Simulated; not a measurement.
# A sum rule for BaS

BaS (space group Fm3̄m, No. 225); a = 6.388 Å. The response was computed with PBE, from independent transitions between the bands, on a mesh of 8 × 8 × 8 k-points, with Gaussian lines of 0.17 eV full width.

By the Kramers–Kronig relation, ε₂ at all energies fixes ε₁ at zero, which with the ions held still is ε∞.

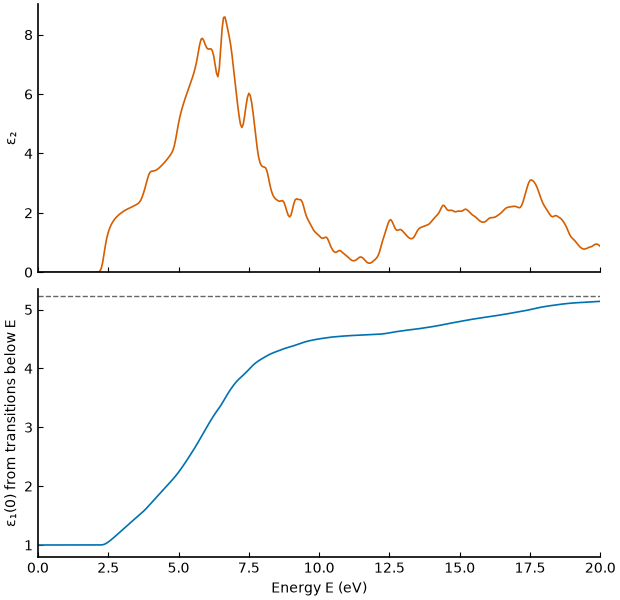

The lower curve adds up the transitions by ε₁(0) = 1 + (2/π) ∫ ε₂(E)/E dE, from zero to the energy on the axis. The dashed line marks where the run's own curve of ε₁ starts, 5.22. Half of what exceeds 1 is reached at 6.1 eV; transitions above 8 eV add 1.05. The integral ends at 5.14, so a small part comes from transitions beyond the plot. Weighted with E instead of 1/E, the same integral counts electrons: up to 20 eV it comes to 12.9 electrons for each BaS.

Local fields, left out here, as a rule lower ε∞. The attraction between electron and hole is left out; it would move strength to lower energies. PBE as a rule gives too small a gap, and with it too large a dielectric constant.

Measured cost: 4.3 s on 4 threads of AMD EPYC 9R14 (Zen 4), shared host (SCF and optical response, PBE, BaS, 2 atoms, k-mesh 6×6×6, cutoff 420 eV, dense mesh 8×8×8).
